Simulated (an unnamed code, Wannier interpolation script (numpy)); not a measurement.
## SiOs: Hall response under strain

How sensitive is the Hall response of SiOs to the lattice?

Main program and level: unnamed code; LDA, plane waves, spinors with spin–orbit coupling; Wannier interpolation.

## 1. The starting structure

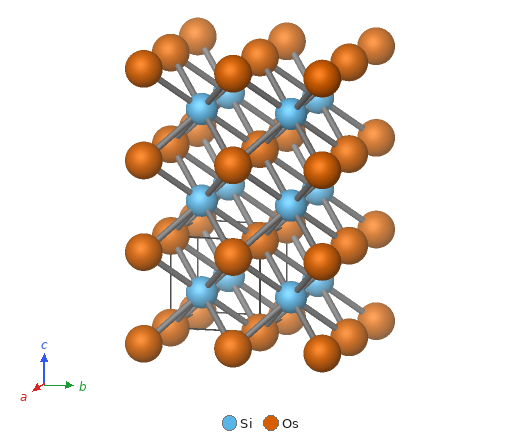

The starting structure, seen slightly off an axis (silicon blue, osmium orange). 2×2×3 cells are drawn. Some periodic images of atoms are drawn too.

The cell is taken from the Materials Project. The cell comes from a database of computed structures and need not be a phase that has been made.

## 2. SCF on spinors, the unnamed code

Without spin–orbit coupling the spin Hall conductivity of a non-magnetic crystal vanishes, so the run uses two-component states. It also sets the energy scale for the windows of the Wannier step. A path through the zone is solved too, as a test for the model.

The input, input.yaml:

```yaml
crystal:
  lattice:
    - [2.937789, 0.0, 0.0]
    - [0.0, 2.937789, 0.0]
    - [0.0, 0.0, 2.937789]
  atoms:
    - { symbol: Si, position: [0.5, 0.5, 0.5] }
    - { symbol: Os, position: [0.0, 0.0, 0.0] }
kpoints:
  mp_grid: { grid: [7, 7, 7] }
  band_path:
    path:
      - [0.0, 0.0, 0.0]
      - [0.0, 0.5, 0.0]
      - [0.5, 0.5, 0.0]
      - [0.0, 0.0, 0.0]
      - [0.5, 0.5, 0.5]
      - [0.0, 0.5, 0.0]
    npoints: 15
scf:
  occupations: { method: fermi_dirac, width: 0.05 }
  n_extra_bands: 16
  max_iter: 120
hamiltonian:
  xc: lda
magnetization:
  noncollinear: true
  spin_orbit: true
output:
  write_bands: true
  eigenvalues: true
checkpoint:
  write: ck
```

The run is started by

```bash
$ dft run input.yaml --threads 2 --pin off --max-ram 5120MiB --backend cpu --events-out ev --progress --plain --runs-dir out
```

Numbers of over 12 decimals in the logs are rounded to 6 here.

Output:

```text
scf.n_extra_bands = 16 over 20 filled bands (N_el = 20.0): the run solves 36 bands
Engine: dft, aarch64-unknown-linux-gnu
Pseudopotentials: kind: paw_fr
Pseudopotential: Si, paw_fr, valence charge 4, recommended cutoff 420 eV (normal), Si.paw#standard-fr
Pseudopotential: Os, paw_fr, valence charge 16, recommended cutoff 420 eV (normal), Os.paw#standard-fr
Functional definition: SPW92
[...]
k-point 0: bands = [... 16 lower, 19.7227, 19.7227, 20.4024, 20.4024, 22.1233, 22.1233, 22.9210, 22.9210, ... 12 higher]
  k-point 1: bands = [... 16 lower, 19.1157, 19.1157, 20.1114, 20.1114, 21.5370, 21.5370, 23.6109, 23.6109, ... 12 higher]
  k-point 2: bands = [... 16 lower, 17.9163, 17.9163, 20.2425, 20.2425, 20.9530, 20.9530, 25.6875, 25.6875, ... 12 higher]
  k-point 19: bands = [... 16 lower, 19.9238, 19.9238, 20.9023, 20.9023, 21.2850, 21.2850, 23.7213, 23.7213, ... 12 higher]
[key lines of the parts left out:]
SCF converged after 7 iterations
Magnetization: |M| = 0.0000 μB,  M = (+0.0000, +0.0000, +0.0000) μB
Free energy (F): -11755.999806 eV
Fermi energy:    20.491163 eV
```

The job ended after 9.1 s (2 threads of Arm Neoverse N1, shared host; peak memory 0.38 GiB; 18 s of CPU time).

Read from the output:

```yaml
fermi_energy: 20.49 eV
```

The run, held to time reversal, converged; its Fermi energy lies at 20.49 eV on this program's zero.

## 3. Overlaps and projections

Hall sums need up to millions of k-points, far too many to solve directly. Wannier functions carry the Hamiltonian from a coarse mesh to any point. States in the frozen window are kept exactly on the mesh, and the wide outer window gives the s and p orbitals states to project on.

Trial orbitals: Si 3s, Si 3p, Os 6s, Os 6p and Os 5d (26 spinor functions). The windows are counted from the Fermi energy of the run before: outer to 45.8 eV above it, frozen to 3.0 eV.

input.yaml, the sections that differ from step 2:

```yaml
kpoints:
  mp_grid: { grid: [7, 7, 7] }
checkpoint:
  read: ck
output:
  wannier:
    kmesh: [5, 5, 5]
    projections:
      - { species: Si, l: s, shell: 3 }
      - { species: Si, l: p, shell: 3 }
      - { species: Os, l: s, shell: 6 }
      - { species: Os, l: p, shell: 6 }
      - { species: Os, l: d, shell: 5 }
    seedname: w
    disentanglement: { window: [6.27, 66.25], frozen_window: [6.27, 23.49] }
# crystal, scf, hamiltonian, magnetization: as in step 2
```

Output:

```text
Os: the file doesn't list 6p, so it is added from the neutral free atom; the dataset's partial waves leave at most 5.1e-3 of an orbital's norm unspanned inside its sphere
[...]
Crystal: 2 atoms, lattice volume = 25.355 Å³
Basis set: ecut = 420 eV, 485 PW (Γ)
Bands: 36, of which v1, the nominal top of the filled ones, is band 20 counted from 1 (19 counted from 0)
[...]
k-point 0: bands = [... 16 lower, 19.7227, 19.7227, 20.4024, 20.4024, 22.1233, 22.1233, 22.9210, 22.9210, ... 12 higher]
  k-point 1: bands = [... 16 lower, 19.1157, 19.1157, 20.1114, 20.1114, 21.5370, 21.5370, 23.6109, 23.6109, ... 12 higher]
  k-point 2: bands = [... 16 lower, 17.9163, 17.9163, 20.2424, 20.2424, 20.9530, 20.9530, 25.6875, 25.6875, ... 12 higher]
  k-point 19: bands = [... 16 lower, 19.9238, 19.9238, 20.9023, 20.9023, 21.2850, 21.2850, 23.7213, 23.7213, ... 12 higher]
[key lines of the parts left out:]
SCF converged after 2 iterations
Magnetization: |M| = 0.0000 μB,  M = (+0.0000, +0.0000, +0.0000) μB
Free energy (F): -11755.999806 eV
Fermi energy:    20.491149 eV
```

Run time: 23 s. Hardware: 2 threads; peak memory 0.64 GiB; 42 s of CPU time.

The run wrote the overlaps, projections and energies for the next step.

## 4. Interpolation on dense meshes

Now the model is summed over the zone. Several meshes show the convergence; the finer ones use the symmetry of the state to skip equivalent points.

A script picks the subspace from the projections, lowers the spread by a short descent, and takes spin and orbital operators from the orthonormalised projections. Pairs of states closer than 0.02 eV are damped in the spin and orbital sums (the key broadening serves the optics alone). Meshes are rounded to multiples of the Wannier mesh, and the results are averaged over the point group, which imposes its zeros and equalities. The tops of the windows are set anew from the energies on the Wannier mesh. The key l_leaves_out drops the listed p shells from the orbital operator. 

The input, berry.in:

```
seed = w
model = projections
fermi_energy = 20.49116
temperature = 100
threads = 2
electrons = 12
meshes = 25 25 25  55 55 55  85 85 85
reduce_mesh = true
outer_window = 6.27 66.23
frozen_window = 6.27 23.49
subspace_iterations = 15
spread_steps = 150
start = atomic
l_leaves_out = 4  # p shells of the metals
broadening = 0.1
bands_file = bands.tsv
path = 0 0 0  0 0.5 0  0.5 0.5 0  0 0 0  0.5 0.5 0.5  0 0.5 0
check_window = 1.5
```

The run is started by

```bash
$ python berry.py berry.in
```

Output:

```text
Wannier interpolation of Berry-phase quantities

 bands 78, functions 26, k-points 125 (5 5 5), neighbours 6
 states in the outer window: 60 to 68; frozen: 12 to 18
 subspace: Omega_I = 20.5149 A^2 after 15 iterations; least singular value of the projections 1.06e-01; spread descent 61 steps; share on the trial orbitals 0.9832
 total spread 34.1764 A^2
   n      centre (A)                     spread (A^2)
   1    1.4689    1.4689    1.4689     1.0638
   2    1.4689    1.4689    1.4689     1.0638
   3    1.4689    1.4689    1.4689     1.1239
   4    1.4689    1.4689    1.4689     1.1239
   5    1.4689    1.4689    1.4689     1.1240
   6    1.4689    1.4689    1.4689     1.1240
[...]
sums are averaged over 96 operations of the point group (48 with time reversal)
 Fermi level of the model for 12 electrons at 100 K: 20.5802 eV (+89 meV from the typed one)

 bands on the path within 1.5 eV of the Fermi level: miss against the run's own, r.m.s. 49.0 meV, largest 240 meV (464 levels)
 model ready after 20 s

 anomalous Hall conductivity at the Fermi level (S/cm)
   mesh            T = 0: yz          zx          xy    |  T: yz          zx          xy       seconds   points summed
   25   25   25          0.0         0.0         0.0  |         0.0         0.0         0.0      19.6     15625
   55   55   55          0.0         0.0         0.0  |         0.0         0.0         0.0       8.8      7000
   85   85   85          0.0         0.0         0.0  |         0.0         0.0         0.0      25.3     20625
 mesh 25 25 25: spin Hall z:xy x:yz y:zx    -301.2    -301.2    -301.2; orbital    2080.0    2080.0    2080.0; Nernst   0.000   0.000   0.000
 mesh 55 55 55: spin Hall z:xy x:yz y:zx    -300.0    -300.0    -300.0; orbital    2074.6    2074.6    2074.6; Nernst   0.000   0.000   0.000
 mesh 85 85 85: spin Hall z:xy x:yz y:zx    -300.7    -300.7    -300.7; orbital    2075.8    2075.8    2075.8; Nernst   0.000   0.000   0.000
 largest part removed by the averaging on the shifted mesh 25 25 25 (noise of model and mesh): ahc 0, shc 16, ohc 24

 at the Fermi level, T = 100 K: states below 12.000, density of states 0.249 /eV a cell
[...]
plasma energies xx yy zz (eV):    5.122    5.122    5.122
[...]
spin Hall conductivity ((hbar/e) S/cm); rows current, columns field
   x         0.0        0.0        0.0
             0.0        0.0     -300.7
             0.0      300.7        0.0
   y         0.0        0.0      300.7
             0.0        0.0        0.0
          -300.7        0.0        0.0
   z         0.0     -300.7        0.0
           300.7        0.0        0.0
             0.0        0.0        0.0
 orbital (atom-centred) Hall conductivity ((hbar/e) S/cm); rows current, columns field
   x         0.0        0.0        0.0
             0.0        0.0     2075.8
             0.0    -2075.8        0.0
   y         0.0        0.0    -2075.8
             0.0        0.0        0.0
          2075.8        0.0        0.0
   z         0.0     2075.8        0.0
         -2075.8        0.0        0.0
             0.0        0.0        0.0
[...]
done after 73 s
```

Elapsed: 74 s, on 2 threads; peak memory 0.4 GiB.

Counting electrons on the dense mesh moves the Fermi energy by +89 meV from the typed one; the mesh and smearing of the self-consistent run and the miss of the model all enter. All sums of the script use the moved value.

The model follows the run's bands within 1.5 eV of the Fermi energy to 49 meV r.m.s. and 240 meV at worst, inside the 50 and 400 meV that were set as limits.

On the meshes from coarse to fine the spin Hall component z:xy at 100 K reads -301, -300 and -301 (hbar/e) S/cm. The last step changes it by under 1 %, so at the Fermi energy the sum has settled for this model.

T = 100 K, mesh [85, 85, 85]. Table of spin Hall conductivity, z:xy = x:yz = y:zx by shift of the Fermi energy, zero at the neutral filling:

```tsv
shift of the Fermi energy (eV)	spin Hall conductivity, z:xy = x:yz = y:zx ((hbar/e) S/cm)
-1.50	250
-1.25	127
-1.00	40
-0.75	35.5
-0.50	-73.9
-0.25	-336
0.00	-301
0.25	-65.3
0.50	-68
0.75	-85
1.00	-91.5
1.25	-58.1
1.50	79.3
```

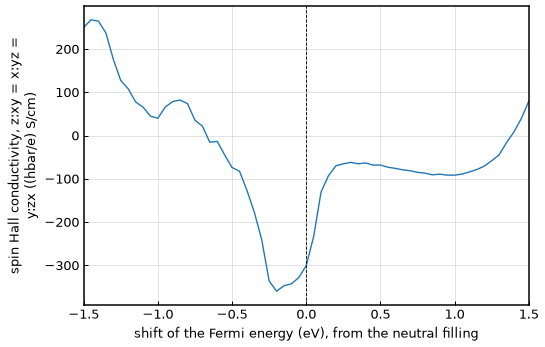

Spin Hall conductivity, z:xy = x:yz = y:zx against shift of the Fermi energy.

## 5. Self-consistent run, the unnamed code

The cell is changed (axial strain +0.080, counted from the unstrained cell), and the chain is run anew.

The cell differs from the one that the last finished run ended in (a 2.938 → 2.827 Å, b 2.938 → 2.827 Å, c 2.938 → 3.173 Å).

input.yaml, the sections that differ from step 3:

```yaml
crystal:
  lattice:
    - [2.82688878, 0.0, 0.0]
    - [0.0, 2.82688878, 0.0]
    - [0.0, 0.0, 3.17281212]
  atoms:
    - { symbol: Si, position: [0.5, 0.5, 0.5] }
    - { symbol: Os, position: [0.0, 0.0, 0.0] }
kpoints:
  mp_grid: { grid: [7, 7, 7] }
  band_path:
    path:
      - [0.0, 0.0, 0.0]
      - [0.0, 0.5, 0.0]
      - [0.5, 0.5, 0.0]
      - [0.0, 0.0, 0.0]
      - [0.0, 0.0, 0.5]
      - [0.0, 0.5, 0.5]
    npoints: 15
output:
  write_bands: true
  eigenvalues: true
checkpoint:
  write: ck
# scf, hamiltonian, magnetization: as in step 3
```

The run is started by

```bash
$ dft run input.yaml --threads 2 --pin off --max-ram 5120MiB --backend cpu --events-out ev --progress --plain --runs-dir out
```

Output:

```text
[...]
Crystal: 2 atoms, lattice volume = 25.355 Å³
Basis set: ecut = 420 eV, 495 PW (Γ)
Bands: 36, of which v1, the nominal top of the filled ones, is band 20 counted from 1 (19 counted from 0)
Symmetry: 16 space group operations + 16 with time reversal
[...]
k-points: 40 of 343
Projection manifold: j_resolved (fully-relativistic pseudo-atomic orbitals)
[...]
k-point 0: bands = [... 16 lower, 19.8404, 19.8404, 20.6142, 20.6142, 20.8695, 20.8695, 23.5806, 23.5806, ... 12 higher]
  k-point 1: bands = [... 16 lower, 19.2912, 19.2912, 20.1303, 20.1303, 20.8540, 20.8540, 24.4600, 24.4600, ... 12 higher]
  k-point 2: bands = [... 16 lower, 18.3970, 18.3970, 19.8774, 19.8774, 20.9264, 20.9264, 26.3891, 26.3891, ... 12 higher]
  k-point 39: bands = [... 16 lower, 19.8247, 19.8247, 20.8518, 20.8518, 21.5768, 21.5768, 23.3618, 23.3618, ... 12 higher]
[key lines of the parts left out:]
SCF converged after 7 iterations
Magnetization: |M| = 0.0000 μB,  M = (+0.0000, +0.0000, +0.0000) μB
Free energy (F): -11755.765532 eV
Fermi energy:    20.538648 eV
```

Run time: 17 s. Hardware: 2 threads; peak memory 0.42 GiB.

Numbers from this step:

* Fermi energy: 20.54 eV

The run, held to time reversal, converged; its Fermi energy lies at 20.54 eV on this program's zero.

## 6. The Wannier set

The Wannier step is made anew for this run.

Trial orbitals: Si 3s, Si 3p, Os 6s, Os 6p and Os 5d (26 spinor functions). The windows are counted from the Fermi energy of the run before: outer to 45.8 eV above it, frozen to 3.0 eV.

input.yaml, the sections that differ from step 5:

```yaml
kpoints:
  mp_grid: { grid: [7, 7, 7] }
checkpoint:
  read: ck
output:
  wannier:
    kmesh: [5, 5, 4]
    projections:
      - { species: Si, l: s, shell: 3 }
      - { species: Si, l: p, shell: 3 }
      - { species: Os, l: s, shell: 6 }
      - { species: Os, l: p, shell: 6 }
      - { species: Os, l: d, shell: 5 }
    seedname: w
    disentanglement: { window: [6.25, 66.3], frozen_window: [6.25, 23.54] }
# crystal, scf, hamiltonian, magnetization: as in step 5
```

Output:

```text
[...]
Crystal: 2 atoms, lattice volume = 25.355 Å³
Basis set: ecut = 420 eV, 495 PW (Γ)
Bands: 36, of which v1, the nominal top of the filled ones, is band 20 counted from 1 (19 counted from 0)
Symmetry: 16 space group operations + 16 with time reversal
[...]
k-points: 40 of 343
Projection manifold: j_resolved (fully-relativistic pseudo-atomic orbitals)
[...]
k-point 0: bands = [... 16 lower, 19.8405, 19.8405, 20.6142, 20.6142, 20.8695, 20.8695, 23.5806, 23.5806, ... 12 higher]
  k-point 1: bands = [... 16 lower, 19.2912, 19.2912, 20.1303, 20.1303, 20.8540, 20.8540, 24.4600, 24.4600, ... 12 higher]
  k-point 2: bands = [... 16 lower, 18.3970, 18.3970, 19.8774, 19.8774, 20.9264, 20.9264, 26.3891, 26.3891, ... 12 higher]
  k-point 39: bands = [... 16 lower, 19.8247, 19.8247, 20.8518, 20.8518, 21.5768, 21.5768, 23.3618, 23.3618, ... 12 higher]
[key lines of the parts left out:]
SCF converged after 3 iterations
Magnetization: |M| = 0.0000 μB,  M = (+0.0000, +0.0000, +0.0000) μB
Free energy (F): -11755.765532 eV
Fermi energy:    20.538659 eV
```

The job ended after 33 s (2 threads; peak memory 0.58 GiB).

The run wrote the overlaps, projections and energies for the next step.

## 7. Interpolation on dense meshes

The script again builds its own model from the overlaps and sums it.

The input, berry.in:

```
seed = w
model = projections
fermi_energy = 20.53865
temperature = 100
threads = 2
electrons = 12
meshes = 25 25 20  50 50 40  75 75 60
reduce_mesh = true
outer_window = 6.25 64.28
frozen_window = 6.25 23.54
subspace_iterations = 15
spread_steps = 150
start = atomic
broadening = 0.2
bands_file = bands.tsv
path = 0 0 0  0 0.5 0  0.5 0.5 0  0 0 0  0 0 0.5  0 0.5 0.5
check_window = 1.5
```

The run is started by

```bash
$ python berry.py berry.in
```

Output:

```text
Wannier interpolation of Berry-phase quantities

 bands 76, functions 26, k-points 100 (5 5 4), neighbours 6
 states in the outer window: 58 to 66; frozen: 14 to 16
 subspace: Omega_I = 20.6823 A^2 after 15 iterations; least singular value of the projections 9.90e-02; spread descent 58 steps; share on the trial orbitals 0.9833
 total spread 34.2644 A^2
   n      centre (A)                     spread (A^2)
   1    1.4134    1.4134    1.5864     1.0710
   2    1.4134    1.4134    1.5864     1.0710
   3    1.4134    1.4134    1.5864     1.1010
   4    1.4134    1.4134    1.5864     1.1010
   5    1.4134    1.4134    1.5864     1.1658
   6    1.4135    1.4134    1.5864     1.1658
[...]
sums are averaged over 32 operations of the point group (16 with time reversal)
 Fermi level of the model for 12 electrons at 100 K: 20.5342 eV (-4 meV from the typed one)

 bands on the path within 1.5 eV of the Fermi level: miss against the run's own, r.m.s. 21.3 meV, largest 94 meV (484 levels)
 model ready after 20 s

 anomalous Hall conductivity at the Fermi level (S/cm)
   mesh            T = 0: yz          zx          xy    |  T: yz          zx          xy       seconds   points summed
   25   25   20          0.0         0.0         0.0  |         0.0         0.0         0.0      15.2     12500
   50   50   40          0.0         0.0         0.0  |         0.0         0.0         0.0      14.9     12600
   75   75   60          0.0         0.0         0.0  |         0.0         0.0         0.0      34.0     28800
 mesh 25 25 20: spin Hall z:xy x:yz y:zx    -221.1      14.5     101.4; orbital    1177.1    3166.6    2031.2; Nernst   0.000   0.000   0.000
 mesh 50 50 40: spin Hall z:xy x:yz y:zx    -204.3      57.0     135.5; orbital    1208.2    3163.5    2042.6; Nernst   0.000   0.000   0.000
 mesh 75 75 60: spin Hall z:xy x:yz y:zx    -195.1      65.8     145.1; orbital    1200.8    3142.9    2006.6; Nernst   0.000   0.000   0.000
 largest part removed by the averaging on the shifted mesh 25 25 20 (noise of model and mesh): ahc 0, shc 64, ohc 58

 at the Fermi level, T = 100 K: states below 12.000, density of states 0.743 /eV a cell
[...]
plasma energies xx yy zz (eV):    5.754    5.754    6.904
[...]
spin Hall conductivity ((hbar/e) S/cm); rows current, columns field
   x         0.0        0.0        0.0
             0.0        0.0       65.8
             0.0     -145.1        0.0
   y         0.0        0.0      -65.8
             0.0        0.0        0.0
           145.1        0.0        0.0
   z         0.0     -195.1        0.0
           195.1        0.0        0.0
             0.0        0.0        0.0
 orbital (atom-centred) Hall conductivity ((hbar/e) S/cm); rows current, columns field
   x         0.0        0.0        0.0
             0.0        0.0     3142.9
             0.0    -2006.6        0.0
   y         0.0        0.0    -3142.9
             0.0        0.0        0.0
          2006.6        0.0        0.0
   z         0.0     1200.8        0.0
         -1200.8        0.0        0.0
             0.0        0.0        0.0
[...]
done after 84 s
```

The job ended after 85 s (2 threads; peak memory 0.32 GiB; 2.6 min of CPU time).

The model follows the run's bands within 1.5 eV of the Fermi energy to 21 meV r.m.s. and 94 meV at worst, inside the 50 and 400 meV that were set as limits.

On the meshes from coarse to fine the spin Hall component z:xy at 100 K reads -221, -204 and -195 (hbar/e) S/cm. The last step changes it by about 5 %.

## 8. Self-consistent run, the unnamed code

The cell is changed (volume strain +0.060, counted from the unstrained cell), and the chain is run anew.

The cell differs from the one that the last finished run ended in (a 2.827 → 2.995 Å, b 2.827 → 2.995 Å, c 3.173 → 2.995 Å).

input.yaml, the sections that differ from step 6:

```yaml
crystal:
  lattice:
    - [2.99540733, 0.0, 0.0]
    - [0.0, 2.99540733, 0.0]
    - [0.0, 0.0, 2.99540733]
  atoms:
    - { symbol: Si, position: [0.5, 0.5, 0.5] }
    - { symbol: Os, position: [0.0, 0.0, 0.0] }
kpoints:
  mp_grid: { grid: [7, 7, 7] }
  band_path:
    path:
      - [0.0, 0.0, 0.0]
      - [0.0, 0.5, 0.0]
      - [0.5, 0.5, 0.0]
      - [0.0, 0.0, 0.0]
      - [0.5, 0.5, 0.5]
      - [0.0, 0.5, 0.0]
    npoints: 15
output:
  write_bands: true
  eigenvalues: true
checkpoint:
  write: ck
# scf, hamiltonian, magnetization: as in step 6
```

The run is started by

```bash
$ dft run input.yaml --threads 2 --pin off --max-ram 5120MiB --backend cpu --events-out ev --progress --plain --runs-dir out
```

Output:

```text
[...]
Crystal: 2 atoms, lattice volume = 26.876 Å³
Basis set: ecut = 420 eV, 515 PW (Γ)
Bands: 36, of which v1, the nominal top of the filled ones, is band 20 counted from 1 (19 counted from 0)
Symmetry: 48 space group operations + 48 with time reversal
[...]
k-points: 20 of 343
Projection manifold: j_resolved (fully-relativistic pseudo-atomic orbitals)
[...]
k-point 0: bands = [... 16 lower, 18.3713, 18.3713, 19.0421, 19.0421, 20.6811, 20.6811, 21.4192, 21.4192, ... 12 higher]
  k-point 1: bands = [... 16 lower, 17.8251, 17.8251, 18.7540, 18.7540, 20.0559, 20.0559, 22.0714, 22.0714, ... 12 higher]
  k-point 2: bands = [... 16 lower, 16.7206, 16.7206, 18.8627, 18.8627, 19.4886, 19.4886, 24.0599, 24.0599, ... 12 higher]
  k-point 19: bands = [... 16 lower, 18.6024, 18.6024, 19.4805, 19.4805, 19.8680, 19.8680, 22.1552, 22.1552, ... 12 higher]
[key lines of the parts left out:]
SCF converged after 7 iterations
Magnetization: |M| = 0.0000 μB,  M = (+0.0000, +0.0000, +0.0000) μB
Free energy (F): -11755.875577 eV
Fermi energy:    19.100184 eV
```

It took 10 s on 2 threads; peak memory 0.39 GiB.

This step gave:

| Quantity | Value |
| --- | --- |
| Fermi energy | 19.10 eV |

The run, held to time reversal, converged; its Fermi energy lies at 19.10 eV on this program's zero.

[end of part 1 of 2]

[Logs and program files are shortened in this print: banners, set-up blocks, solver, clock and traceback lines can be left out without a mark of their own.]

[Logs are printed without paths, hosts, clocks, repeated set-up lines and the standing remarks that a program may print on its own settings, such as how far it seeks lower states.]

[Hosts, paths, dates, database ids (printed as entryN), source tags and the programs' standing remarks are cut or masked in the printed files.]

[Where a cell is said to come from a database of computed structures, the database is the Materials Project.]

[Lattice constants of own cells that a recipe calls measured were typed without a cited source.]
